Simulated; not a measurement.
## Polarisability and absorbance of two-dimensional MgI2 (model structure)

A sheet has no bulk dielectric constant, so the results for MgI2 (model structure) are given per area. The structure is a model built here, which may or may not match a known phase.

Program: an electronic-structure code. Level of theory: DFT, PBE, plane-wave PAW, default files, scalar-relativistic, independent-particle optical response without local fields. Results are calculated unless marked as measured.

### 1. The structure

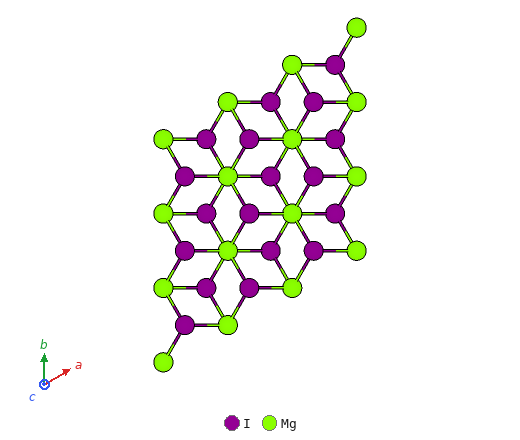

Start, viewed from above; iodine purple, magnesium green. 3×3×1 cells are drawn. Some periodic images of atoms are drawn too.

The cell holds 3 atoms: 2 I and 1 Mg. Its edges and angles: a = 4.323 Å, b = 4.323 Å, c = 30.600 Å, α = 90.0°, β = 90.0°, γ = 60.0°. All Cd replaced by Mg in a single layer of CdI2. Vacuum lies along c. The height across the vacuum is the one that the program set for its solve, not the one typed.

### 2. Relaxation

The structure was built or cut out here, so it is relaxed before any spectrum is computed.

This step: DFT, PBE, plane-wave PAW, default files, scalar-relativistic, relaxation.

input.yaml

```yaml
crystal:
  lattice:
    - [4.32305862, 0.0, 0.0]
    - [2.16152931, 3.74387859, 0.0]
    - [0.0, 0.0, 19.42214369]
  atoms:
    - { symbol: I, position: [0.66666667, 0.66666667, 0.41246465] }
    - { symbol: I, position: [0.33333333, 0.33333333, 0.58753535] }
    - { symbol: Mg, position: [0.0, 0.0, 0.49998571] }
  periodic: [true, true, false]
kpoints:
  mp_grid: { grid: [7, 7, 1] }
scf:
  occupations: { method: fermi_dirac, width: 0.05 }
hamiltonian:
  xc: pbe
  pseudopotentials: { kind: paw }
output:
  forces: true
  stress: true
relax:
  f_tol: 0.02
  max_steps: 50
  cell: {}
```

The run is started by

```bash
> dft run input.yaml --threads 4 --pin off --max-ram 8192MiB --backend cpu --events-out ev --progress --plain --runs-dir out
```

Numbers of over 12 decimals in the logs are rounded to 6 here.

Log:

```text
Warning: crystal.periodic: the lattice vector that does not repeat stood 0.000° off the slab's normal, 19.422 Å along it as the deck builds it. The run solves the slab on a vector along the normal, 30.600 Å long, with every atom where it was (on the deck's vector they left 16.02 Å outside them, and the widest stretch free of ions among them is 1.70 Å). A fractional position that the run reports is one of the run's ce [...]
Warning: the atoms were moved onto the symmetric positions of the space group found under crystal.symmetry.tolerance 1.0e-5 (fractional; no operation is sought that the atoms, as they stand in a round, miss by more than twice it, and no atom is moved by as much as it), and the run uses the moved positions. Before a round's move an operation carried an atom to 3.70e-4 Å from where it should land, the largest such dist [...]
crystal.periodic: the lattice vector that does not repeat stood 0.000° off the slab's normal, 19.422 Å along it as the deck builds it. The run solves the slab on a vector along the normal, 30.600 Å long, with every atom where it was (on the deck's vector they left 16.02 Å outside them, and the widest stretch free of ions among them is 1.70 Å). A fractional position that the run reports is one of the run's cell, which [...]
Engine: dft, x86_64-unknown-linux-gnu
Pseudopotentials: kind: paw
Pseudopotential: I, paw, valence charge 17, recommended cutoff 420 eV (normal), I.paw
Pseudopotential: Mg, paw, valence charge 10, recommended cutoff 420 eV (normal), Mg.paw
Functional definition: PBE
  parameter kappa = 0.804
  parameter beta = 0.066725
  exchange = pbe_x(kappa = kappa, mu = beta*pi^2/3)
  correlation = pbe_c(beta = beta)
Crystal: 3 atoms, lattice volume = 495.269 Å³
Basis set: ecut = 420 eV, 9685 PW (Γ), exchange–correlation on 60×60×432 points (8 copies of the dense FFT grid, shifted against one another)
Bands: 27, of which v1, the nominal top of the filled ones, is band 22 counted from 1 (21 counted from 0)
Symmetry: 12 space group operations
Space group: P-3m1 (ITA 164), of the structure as read, at distance tolerance 7.9e-5 Å
k-points: 8 of 49
Non-local potential: I, projectors of the file, l = 0: 2, l = 1: 2, l = 2: 2, l = 3: 2
Non-local potential: Mg, projectors of the file, l = 0: 3, l = 1: 2, l = 2: 1
PAW form: soft (Blöchl's): semilocal exchange-correlation on the pseudo side does not see the compensation charge
PAW one-centre angular grid: I, 590 points (default); XC on 64 Gauss nodes
PAW one-centre angular grid: Mg, 110 points (default); XC on 64 Gauss nodes
Initial density: superposition of atomic densities (neutral atoms: chi_scale 0, normalization atom), corrected by the library's trained network
Initial wavefunctions: pseudopotential atomic-orbital guess
Functional: x = pbe(κ = 0.804, μ = 0.219515), c = pbe(β = 0.066725)
SCF iter   1: F=—  HF=-16952.771674 eV  |F-HF|=—  |Δ(HF+E_count)|=         —  Δρ=4.25e-4  dr2=2.47e-3  ethr=1.77e-3  ⟨swp⟩=16.4  Hψ=1705  notcnv=0
preconditioner: auto → Resta (q_TF=auto, 1.822 Å⁻¹)  ε∞=1.5  [insulator: Δε(μ)=3.643 eV  Ē_g=9.687 eV  σ=0.050 eV  W_gap=1.00  n_scr=58 (ndim 8)  ℏωp=6.7 eV  f_vac=0.761  D(μ)=0.00/eV (n_scr^D=0)  ε∞_Penn≈1.5  vacuum switching on, ρ_ref=6.8e-3 e/Å³]
SCF iter   2: F=—  HF=-16952.770129 eV  |F-HF|=—  |Δ(HF+E_count)|=   1.54e-3  Δρ=2.30e-4  dr2=3.78e-4  ethr=5.61e-6  ⟨swp⟩=4.0  Hψ=582  notcnv=0  defer=8
SCF iter   3: F=—  HF=-16952.770342 eV  |F-HF|=—  |Δ(HF+E_count)|=   2.13e-4  Δρ=7.51e-5  dr2=2.88e-5  ethr=8.60e-7  ⟨swp⟩=2.5  Hψ=333  notcnv=0  defer=8
SCF iter   4: F=—  HF=-16952.770467 eV  |F-HF|=—  |Δ(HF+E_count)|=   1.25e-4  Δρ=1.83e-5  dr2=1.73e-6  ethr=6.55e-8  ⟨swp⟩=3.2  Hψ=399  notcnv=0  defer=8
SCF iter   5: F=—  HF=-16952.770472 eV  |F-HF|=—  |Δ(HF+E_count)|=   4.79e-6  Δρ=3.28e-6  dr2=1.01e-7  ethr=3.94e-9  ⟨swp⟩=2.9  Hψ=356  notcnv=0  defer=8
SCF iter   6: F=-16952.770472 eV  HF=-16952.770472 eV  |F-HF|=9.01e-8  |Δ(HF+E_count)|=   2.37e-7  Δρ=1.03e-6  dr2=1.28e-8  ethr=2.27e-10  ⟨swp⟩=6.9  Hψ=779  notcnv=0
SCF 1 converged in 6 iterations: F = -16952.770472 eV  dr2 = 1.28e-8
  greatest PAW one-centre occupation: 1.000 electrons in one spin orbital (limit 2), on the Mg atom at site 2 (counted from 0), in its partial waves of l = 0
relax step   1: F+E_penalty+E_count = -16952.77047196 eV  Δ(F+E_penalty+E_count) = +0.000e0 eV  max|allowed force component| = 2.832e-1 eV/Å  Δτ_max = 0.0000 Å  P = -1.296 N/m  Ω = 495.269 Å³  fix = [c, alpha, beta]  reactions: c +0.000 N/m  (6 SCF iters, dr2 threshold 1.00e-7 eV, accepted)
Crystal: 3 atoms, lattice volume = 487.849 Å³
Basis set: ecut = 420 eV, 9505 PW (Γ), exchange–correlation on 60×60×432 points (8 copies of the dense FFT grid, shifted against one another)
Initial density: handed on by an earlier stage of this run
Initial wavefunctions: those handed on with the density
iter 1 solved again at ethr=2.84e-5 eV; its pass at ethr=3.10e-3 eV (dr2=1.25e-2 eV) is discarded
SCF iter   1: F=—  HF=-16952.802667 eV  |F-HF|=—  |Δ(HF+E_count)|=         —  Δρ=1.28e-3  dr2=1.26e-2  ethr=2.84e-5  ⟨swp⟩=2.8  Hψ=1523  notcnv=0
preconditioner: auto → Resta (q_TF=auto, 1.827 Å⁻¹)  ε∞=1.5  [insulator: Δε(μ)=3.765 eV  Ē_g=9.884 eV  σ=0.050 eV  W_gap=1.00  n_scr=58 (ndim 8)  ℏωp=6.7 eV  f_vac=0.767  D(μ)=0.00/eV (n_scr^D=0)  ε∞_Penn≈1.5  vacuum switching on, ρ_ref=7.1e-3 e/Å³]
SCF iter   2: F=—  HF=-16952.799911 eV  |F-HF|=—  |Δ(HF+E_count)|=   2.76e-3  Δρ=5.61e-4  dr2=1.64e-3  ethr=2.84e-5  ⟨swp⟩=4.0  Hψ=438  notcnv=0
SCF iter   3: F=—  HF=-16952.799617 eV  |F-HF|=—  |Δ(HF+E_count)|=   2.93e-4  Δρ=3.04e-4  dr2=2.85e-4  ethr=3.72e-6  ⟨swp⟩=3.8  Hψ=435  notcnv=0
SCF iter   4: F=—  HF=-16952.799693 eV  |F-HF|=—  |Δ(HF+E_count)|=   7.62e-5  Δρ=1.29e-4  dr2=5.97e-5  ethr=6.47e-7  ⟨swp⟩=1.4  Hψ=225  notcnv=0
SCF iter   5: F=—  HF=-16952.799691 eV  |F-HF|=—  |Δ(HF+E_count)|=   2.77e-6  Δρ=2.69e-5  dr2=2.41e-6  ethr=1.36e-7  ⟨swp⟩=2.2  Hψ=296  notcnv=0
SCF iter   6: F=-16952.799691 eV  HF=-16952.799691 eV  |F-HF|=1.62e-8  |Δ(HF+E_count)|=   2.76e-7  Δρ=3.42e-6  dr2=7.41e-8  ethr=6.82e-10  ⟨swp⟩=7.0  Hψ=932  notcnv=0
SCF 2 converged in 6 iterations: F = -16952.799691 eV  dr2 = 7.41e-8
relax step   2: F+E_penalty+E_count = -16952.79969094 eV  Δ(F+E_penalty+E_count) = -2.922e-2 eV  max|allowed force component| = 1.019e-1 eV/Å  Δτ_max = 0.0783 Å  P = -0.518 N/m  Ω = 487.849 Å³  energy of the carried Pulay correction = +1.274e-4 eV  fix = [c, alpha, beta]  reactions: c -0.000 N/m  (6 SCF iters, dr2 threshold 3.00e-7 eV, accepted)
Crystal: 3 atoms, lattice volume = 479.828 Å³
Basis set: ecut = 420 eV, 9361 PW (Γ), exchange–correlation on 60×60×432 points (8 copies of the dense FFT grid, shifted against one another)
iter 1 solved again at ethr=1.37e-6 eV; its pass at ethr=3.10e-3 eV (dr2=6.02e-4 eV) is discarded
SCF iter   1: F=—  HF=-16952.810763 eV  |F-HF|=—  |Δ(HF+E_count)|=         —  Δρ=4.01e-4  dr2=6.21e-4  ethr=1.37e-6  ⟨swp⟩=3.2  Hψ=1524  notcnv=0
preconditioner: auto → Resta (q_TF=auto, 1.832 Å⁻¹)  ε∞=1.5  [insulator: Δε(μ)=3.778 eV  Ē_g=9.903 eV  σ=0.050 eV  W_gap=1.00  n_scr=58 (ndim 8)  ℏωp=6.8 eV  f_vac=0.764  D(μ)=0.00/eV (n_scr^D=0)  ε∞_Penn≈1.5  vacuum switching on, ρ_ref=7.1e-3 e/Å³]
SCF iter   2: F=—  HF=-16952.810660 eV  |F-HF|=—  |Δ(HF+E_count)|=   1.03e-4  Δρ=2.02e-4  dr2=1.37e-4  ethr=1.37e-6  ⟨swp⟩=1.9  Hψ=247  notcnv=0
SCF iter   3: F=—  HF=-16952.810744 eV  |F-HF|=—  |Δ(HF+E_count)|=   8.42e-5  Δρ=3.69e-5  dr2=1.77e-5  ethr=3.12e-7  ⟨swp⟩=3.1  Hψ=306  notcnv=0
SCF iter   4: F=—  HF=-16952.810741 eV  |F-HF|=—  |Δ(HF+E_count)|=   3.36e-6  Δρ=1.29e-5  dr2=1.17e-6  ethr=4.02e-8  ⟨swp⟩=4.0  Hψ=487  notcnv=0
SCF iter   5: F=-16952.810741 eV  HF=-16952.810741 eV  |F-HF|=2.40e-8  |Δ(HF+E_count)|=   1.73e-7  Δρ=2.70e-6  dr2=3.51e-8  ethr=6.82e-10  ⟨swp⟩=6.9  Hψ=899  notcnv=0
SCF 3 converged in 5 iterations: F = -16952.810741 eV  dr2 = 3.51e-8
relax step   3: F+E_penalty+E_count = -16952.81074104 eV  Δ(F+E_penalty+E_count) = -1.105e-2 eV  max|allowed force component| = 3.298e-2 eV/Å  Δτ_max = 0.0274 Å  P = -0.360 N/m  Ω = 479.828 Å³  energy of the carried Pulay correction = +2.672e-4 eV  fix = [c, alpha, beta]  reactions: c -0.000 N/m  (5 SCF iters, dr2 threshold 3.00e-7 eV, accepted)
[...]
relax step   4: F+E_penalty+E_count = -16952.81590821 eV  Δ(F+E_penalty+E_count) = -5.167e-3 eV  max|allowed force component| = 1.952e-3 eV/Å  Δτ_max = 0.0263 Å  P = +0.038 N/m  Ω = 467.660 Å³  energy of the carried Pulay correction = +4.838e-4 eV  fix = [c, alpha, beta]  reactions: c +0.000 N/m  (5 SCF iters, dr2 threshold 1.80e-7 eV, accepted)
Initial wavefunctions: pseudopotential atomic-orbital guess (no wavefunctions were taken with the density)
iter 1 solved again at ethr=1.28e-6 eV; its pass at ethr=3.10e-3 eV (dr2=5.64e-4 eV) is discarded
SCF iter   1: F=—  HF=-16952.815445 eV  |F-HF|=—  |Δ(HF+E_count)|=         —  Δρ=1.75e-5  dr2=3.17e-7  ethr=1.28e-6  ⟨swp⟩=4.8  Hψ=2365  notcnv=0
eigensolver tolerance schedule: the retry pair's looser diagonalisation over-reported the residual by 1777.55 of it (diagonalisation noise at 2.77 of the residual, at the tolerance the schedule requests for it); recorded, not acted on — ethr = c·dr2/N_el stays at c = 1.0e-1
preconditioner: auto → Resta (q_TF=auto, 1.840 Å⁻¹)  ε∞=1.5  [insulator: Δε(μ)=3.737 eV  Ē_g=9.933 eV  σ=0.050 eV  W_gap=1.00  n_scr=58 (ndim 8)  ℏωp=6.9 eV  f_vac=0.762  D(μ)=0.00/eV (n_scr^D=0)  ε∞_Penn≈1.5  vacuum switching on, ρ_ref=7.2e-3 e/Å³]
SCF iter   2: F=—  HF=-16952.815384 eV  |F-HF|=—  |Δ(HF+E_count)|=   6.00e-5  Δρ=7.46e-6  dr2=4.35e-8  ethr=7.20e-10  ⟨swp⟩=4.4  Hψ=523  notcnv=0
SCF iter   3: F=—  HF=-16952.815385 eV  |F-HF|=—  |Δ(HF+E_count)|=   8.38e-8  Δρ=1.74e-6  dr2=6.18e-9  ethr=9.89e-11  ⟨swp⟩=2.8  Hψ=431  notcnv=0
SCF iter   4: F=—  HF=-16952.815385 eV  |F-HF|=—  |Δ(HF+E_count)|=   5.09e-9  Δρ=4.38e-7  dr2=1.56e-9  ethr=1.41e-11  ⟨swp⟩=4.0  Hψ=466  notcnv=0
SCF iter   5: F=—  HF=-16952.815385 eV  |F-HF|=—  |Δ(HF+E_count)|=  6.18e-11  Δρ=8.58e-8  dr2=3.77e-11  ethr=3.54e-12  ⟨swp⟩=3.9  Hψ=455  notcnv=0
SCF iter   6: F=-16952.815385 eV  HF=-16952.815385 eV  |F-HF|=4.73e-11  |Δ(HF+E_count)|=  4.00e-11  Δρ=3.17e-8  dr2=2.97e-12  ethr=1.00e-12  ⟨swp⟩=9.1  Hψ=1073  notcnv=0
SCF 5 converged in 6 iterations: F = -16952.815385 eV  dr2 = 2.97e-12
relax step   5: F+E_penalty+E_count = -16952.81538458 eV  Δ(F+E_penalty+E_count) = +5.236e-4 eV  max|allowed force component| = 1.910e-3 eV/Å  Δτ_max = 0.0000 Å  P = +0.038 N/m  Ω = 467.660 Å³  fix = [c, alpha, beta]  reactions: c +0.000 N/m  stress off target by 3.84e-2 N/m on what of the cell is left free  SCF on the basis re-selected at this cell (its energy is not comparable with the rows above)  (6 SCF iters)
basis re-selected at this cell: Δ(F+E_penalty+E_count) = +5.236e-4 eV, ΔP = +0.001 N/m vs the last step (what re-selecting the basis moved, of the pressure what is left beyond the Pulay correction that the steps carried, after the strain that the cell walked since its last selection, with what the two solves' SCF thresholds leave and, on support functions, any second-order correction that the steps lacked; it is no m [...]
SCF converged after 6 iterations
Free energy (F): -16952.815385 eV
Harris-Foulkes:  -16952.815385 eV  (|F-HF|=4.73e-11)
Internal energy: -16952.815385 eV  (E = F + TS)
E sigma→0 (E₀):  -16952.815385 eV
Fermi energy:    -4.600146 eV
--- Per-component energies (eV) ---
  E_band       = -1617.196791
  E_kinetic    = 453.055756
  E_local      = -72704.567917  (includes V_loc(G=0)·N_el)
  E_nonlocal   = -85.664488
  E_hartree    = 35939.035741
  E_xc         = -284.733654
  E_vxc        = -294.084942  (∫ρ·V_xc dr)
  E_paw        = -9926.403445  (= ΣΔE_a)
  E_vpaw       = -864.006620  (= ΣTr[D̂ρ^β])
  E_aug_tail   = -0.000016  (compensation charges beyond the density's cutoff)
  E_ewald      = 29656.462638
  E_smearing   = -0.000000  (= −TS)
  E_closure    = 0.000000  (closes the sum)
  Σ components = -16952.815385   (vs F -16952.815385, Δ=0.00e0)
--- Forces (eV/Å), atoms counted from 1 ---
  atom   1  I     -0.00000000    -0.00000000     0.00191017
  atom   2  I     -0.00000000     0.00000000    -0.00191017
  atom   3  Mg     0.00000000     0.00000000     0.00000000
  max |Σ_I F_I| component: 2.31e-18 eV/Å
--- 2D stress c σ (N/m, compression-positive) ---
        0.038399       0.000000       0.000000
        0.000000       0.038399      -0.000000
        0.000000      -0.000000       0.000000
  P = ½ c Tr σ = 0.0384 N/m
--- Relaxed structure (4 steps of the walk, 4 accepted, 1 SCFs on fresh bases) ---
  F+E_penalty+E_count = -16952.81538458 eV   max|allowed force component| = 1.910e-3 eV/Å   (the final SCF, on the basis selected at the relaxed cell)
  cell:  # Å, volume = 467.6599 Å³
    - [4.200834, 0.0, 0]
    - [2.100417, 3.638029, 0]
    - [0, 0, 30.600497]
  atoms:
    - { symbol: I, position: [0.666667, 0.666667, 0.262592] }
    - { symbol: I, position: [0.333333, 0.333333, 0.372102] }
    - { symbol: Mg, position: [0, 0, 0.317347] }
```

Run time: 3.4 s. Hardware: 4 threads of AMD EPYC 9R45, shared host; peak memory 0.83 GiB.

With the open boundary the program solves in a cell lengthened to 30.6 Å along the normal; volumes below are of that cell.

The steps of the relaxation:

| step | energy less that of the first step (eV) | largest force component (eV/Å) | volume (Å³) |
| --- | --- | --- | --- |
| 1 | 0.0000 | 0.2832 | 495.27 |
| 2 | -0.0292 | 0.1019 | 487.85 |
| 3 | -0.0403 | 0.0330 | 479.83 |
| 4 | -0.0454 | 0.0020 | 467.66 |
| 5* | -0.0449 | 0.0019 | 467.66 |

Relaxation steps marked * repeat the geometry before them on a plane-wave basis chosen anew for their cell, so energy and pressure can jump there.

The run keeps the 12 symmetry operations that it works with, so distortions that break them were not tested.

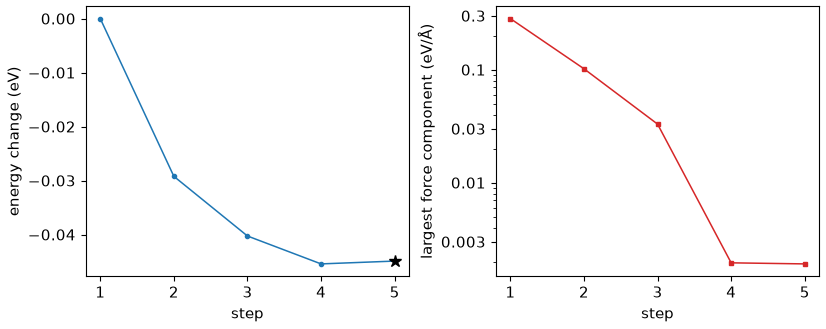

Energy and largest force along the relaxation. Stars mark steps on a basis chosen anew.

| cell as run | before | after | change |
| --- | --- | --- | --- |
| a (Å) | 4.323 | 4.201 | -2.8 % |
| b (Å) | 4.323 | 4.201 | -2.8 % |

The atoms that moved most (Å, along periodic axes as changes of fractional coordinates times the final cell, across vacuum about the mean position):

| atom | dx | dy | dz | length |
| --- | --- | --- | --- | --- |
| I1 | 0.000 | 0.000 | 0.025 | 0.025 |
| I2 | 0.000 | 0.000 | -0.025 | 0.025 |

Final coordinates:

```xyz
3
Lattice="4.2008 0.0000 0.0000 2.1004 3.6380 0.0000 0.0000 0.0000 30.6005" Properties=species:S:1:pos:R:3
I     4.2008    2.4254    8.0355
I     2.1004    1.2127   11.3865
Mg    0.0000    0.0000    9.7110
```

The relaxation ends with a largest force component of 0.0019 eV/Å.

### 3. Ground state and bands

The self-consistent density comes first; it also tells whether there is a gap, which decides the occupations and the need for a Drude term.

This step: DFT, PBE, plane-wave PAW, default files, scalar-relativistic, ground state.

The cell differs from the one that the last finished run ended in (c 30.600 → 18.350 Å).

input.yaml

```yaml
crystal:
  lattice:
    - [4.2008339643, 0.0, 0.0]
    - [2.1004169821, 3.6380289301, 0.0]
    - [0.0, 0.0, 18.35]
  atoms:
    - { symbol: I, position: [0.6666666667, 0.6666666667, 0.4086909954] }
    - { symbol: I, position: [0.3333333333, 0.3333333333, 0.5913090046] }
    - { symbol: Mg, position: [0.0, 0.0, 0.5] }
kpoints:
  mp_grid: { grid: [7, 7, 1] }
  band_path:
    path:
      - [0.0, 0.0, 0.0]
      - [0.0, -0.5, 0.0]
      - [0.33333333, -0.33333333, 0.0]
      - [0.0, 0.0, 0.0]
    npoints: 20
scf:
  occupations: { method: fermi_dirac, width: 0.05 }
  n_extra_bands: 7
hamiltonian:
  xc: pbe
  pseudopotentials: { kind: paw }
output:
  forces: true
  stress: true
  populations: true
  write_bands: true
```

Log:

```text
[...]
Crystal: 3 atoms, lattice volume = 280.439 Å³
Basis set: ecut = 420 eV, 5407 PW (Γ), exchange–correlation on 60×60×250 points (8 copies of the dense FFT grid, shifted against one another)
Bands: 29, of which v1, the nominal top of the filled ones, is band 22 counted from 1 (21 counted from 0)
Symmetry: 12 space group operations
[...]
k-points: 8 of 49
[...]
SCF iter   1: F=—  HF=-16952.813669 eV  |F-HF|=—  |Δ(HF+E_count)|=         —  Δρ=5.23e-4  dr2=6.92e-4  ethr=1.77e-3  ⟨swp⟩=10.5  Hψ=1371  notcnv=0  defer=1
[...]
SCF iter   9: F=-16952.815388 eV  HF=-16952.815388 eV  |F-HF|=1.85e-8  |Δ(HF+E_count)|=   7.79e-8  Δρ=1.26e-6  dr2=2.26e-8  ethr=2.27e-10  ⟨swp⟩=12.0  Hψ=1151  notcnv=0
SCF 1 converged in 9 iterations: F = -16952.815388 eV  dr2 = 2.26e-8
[...]
NSCF: frozen V_eff on 61 k-points
SCF converged after 9 iterations
Free energy (F): -16952.815388 eV
[...]
Internal energy: -16952.815388 eV  (E = F + TS)
E sigma→0 (E₀):  -16952.815388 eV
Fermi energy:    -0.494044 eV
[...]
--- Forces (eV/Å), atoms counted from 1 ---
  atom   1  I      0.00000000    -0.00000000     0.00186642
  atom   2  I     -0.00000000     0.00000000    -0.00186642
  atom   3  Mg    -0.00000000    -0.00000000     0.00000000
  max |Σ_I F_I| component: 1.16e-18 eV/Å
--- Stress (GPa, compression-positive) ---
        0.020990       0.000000      -0.000000
        0.000000       0.020990       0.000000
       -0.000000       0.000000      -0.003659
  P = ⅓ Tr σ = 0.0128 GPa (0.128 kbar)
--- Band table (eV; the first three rows and the last of 8) ---
  k-point 0: bands = [... 18 lower, -2.6222, -2.6222, -2.3542, -2.3542, 1.6404, 2.5559, 3.7106, 3.7838, ... 3 higher]
  k-point 1: bands = [... 18 lower, -2.9416, -2.8403, -2.7993, -2.4048, 2.1920, 3.1222, 3.6612, 3.8459, ... 3 higher]
  k-point 2: bands = [... 18 lower, -3.6711, -3.2037, -2.8302, -2.5879, 1.9556, 3.1926, 3.8061, 4.4785, ... 3 higher]
  k-point 7: bands = [... 18 lower, -4.5001, -3.9560, -3.1872, -2.9087, 2.1007, 3.9278, 4.3746, 5.2440, ... 3 higher]
--- Löwdin populations: 3 sites ---
  site symbol       q [e]
     0      I     17.5705
     1      I     17.5705
     2     Mg      8.6360
  spilling = 0.005069 (of n_electrons = 44.000000)
```

Wall time 1.5 s (4 threads); peak memory 0.69 GiB.

Reading the cycles: dr2 is the Hartree energy of the density residual (eV), the measure of convergence; HF is the Harris–Foulkes estimate of the energy, which meets the free energy F at convergence.

Read-outs, printed or worked out from the files:

- free energy: -16952.8154 eV
- Fermi energy: -0.4940 eV
- gap by band count: 3.738 eV
- electrons: 44
- symmetry operations: 12
- gap on the k-mesh: 3.738 eV
- gap on the path: 3.655 eV
- least direct gap on the path: 3.995 eV

There is a gap, 3.65 eV on the path, so no carriers' term is needed.

Electronic bands along the path, in eV, zero at the Fermi level; v1 is the highest filled band, c1 the lowest empty one:

| point | v4 | v3 | v2 | v1 | c1 | c2 | c3 | c4 |
| --- | --- | --- | --- | --- | --- | --- | --- | --- |
| Γ | -2.13 | -2.13 | -1.86 | -1.86 | 2.13 | 3.05 | 4.21 | 4.28 |
| M | -3.13 | -2.98 | -2.49 | -2.27 | 1.79 | 3.64 | 3.92 | 4.81 |
| K | -4.17 | -3.67 | -2.55 | -2.55 | 2.58 | 4.65 | 4.65 | 6.09 |
| Γ | -2.13 | -2.13 | -1.86 | -1.86 | 2.13 | 3.05 | 4.21 | 4.28 |

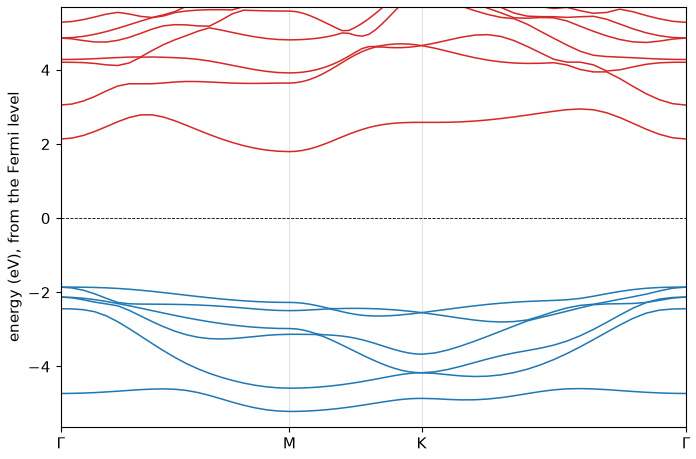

Electronic bands along the path; lines of filled and empty bands in two colours.

[end of part 1 of 2]

[Logs are printed without paths, hosts, clocks, repeated set-up lines and the standing remarks that a program may print on its own settings, such as how far it seeks lower states.]

[Hosts, paths, dates, database ids (printed as entryN), source tags and the programs' standing remarks are cut or masked in the printed files.]
